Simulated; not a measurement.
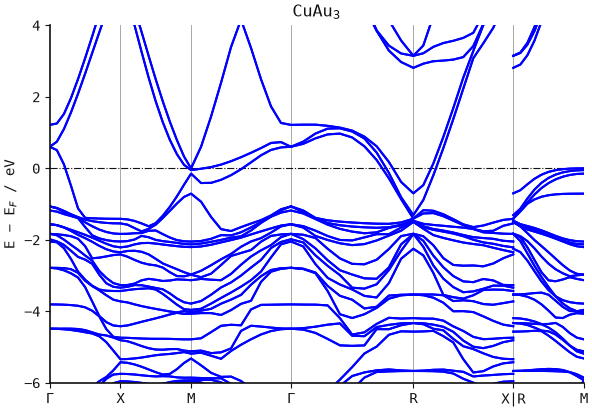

Band structure. Energies are counted from the Fermi level.

**Which Bravais lattice do the labels of the path belong to?**

A simple cubic lattice: the path Γ–X–M–Γ–R–X|R–M runs through the special points of its Brillouin zone.

System: CuAu₃, space group Pm-3m (No. 221), 4 atoms in the cell, CuAu3 type.

```xyz
4
Lattice="3.9800 0.0000 0.0000 0.0000 3.9800 0.0000 0.0000 0.0000 3.9800" Properties=species:S:1:pos:R:3 pbc="T T T"
Cu    0.0000    0.0000    0.0000
Au    0.0000    1.9900    1.9900
Au    1.9900    0.0000    1.9900
Au    1.9900    1.9900    0.0000
```

Computed with an electronic-structure code: DFT PBE, spin-orbit coupling, plane waves, PAW, 6×6×6 k mesh, 420 eV cutoff, Gaussian smearing of 0.05 eV.

**Is there a gap at the Fermi level?**

A metal: 6 spinor bands cross the Fermi level along this path (the two partners of a degenerate pair count as two).

The cell is at 7 GPa in this functional.

A run of the PBE single point with spin-orbit coupling behind this (4 atoms in its input) took 27 s of wall time on 8 threads of Arm Neoverse V2, with a peak memory of 1.2 GiB. The host was shared, so the time is rough. The program was a development build.
